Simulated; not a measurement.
# Heat capacity of Pd from its phonons

Palladium (Pd, space group Fm3̄m, No. 225), with a = 3.839 Å. The phonons behind the curve were computed with LDA by linear response on a 4 × 4 × 4 mesh of wavevectors, at the computed lattice constants.

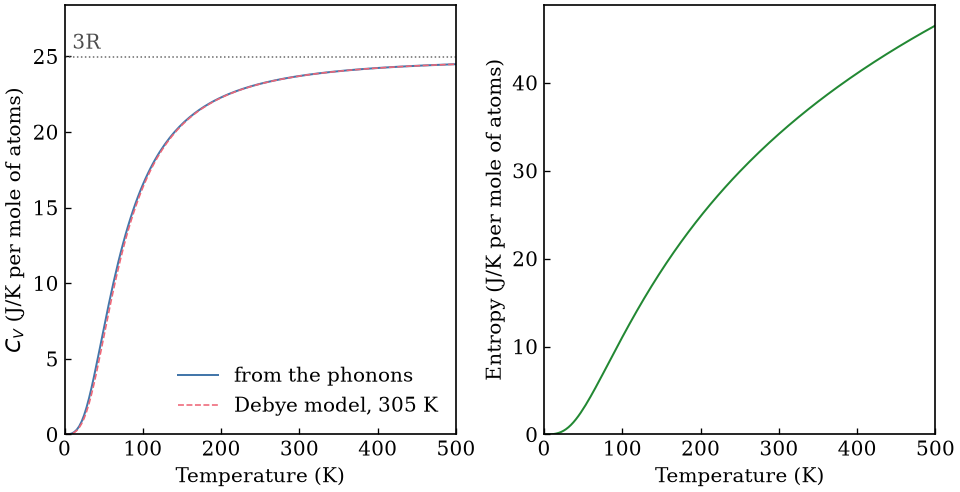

At 300 K the heat capacity is 23.7 J/K per mole of atoms, 95 % of the classical 3R = 24.9. Half of 3R is reached at 74 K and 90 % at 207 K. The highest phonon frequency is 245 cm⁻¹, which corresponds to 353 K: far below that temperature the stiffest modes are hardly excited. The dashed line is a Debye model with 305 K, taken from the second moment of the spectrum. It departs most near 47 K, where it is 0.6 J/K lower than the sum over the computed modes. The vibrational entropy at 300 K is 34.2 J/K per mole of atoms. The calculation is harmonic and at constant volume, so a measured heat capacity at constant pressure lies somewhat higher at high temperature.

Measured cost: 4.5 min on 4 threads of Arm Neoverse V2, shared host (DFPT phonons, LDA, Pd, 1 atom, k-mesh 24×24×24, cutoff 420 eV, q-mesh 4×4×4).
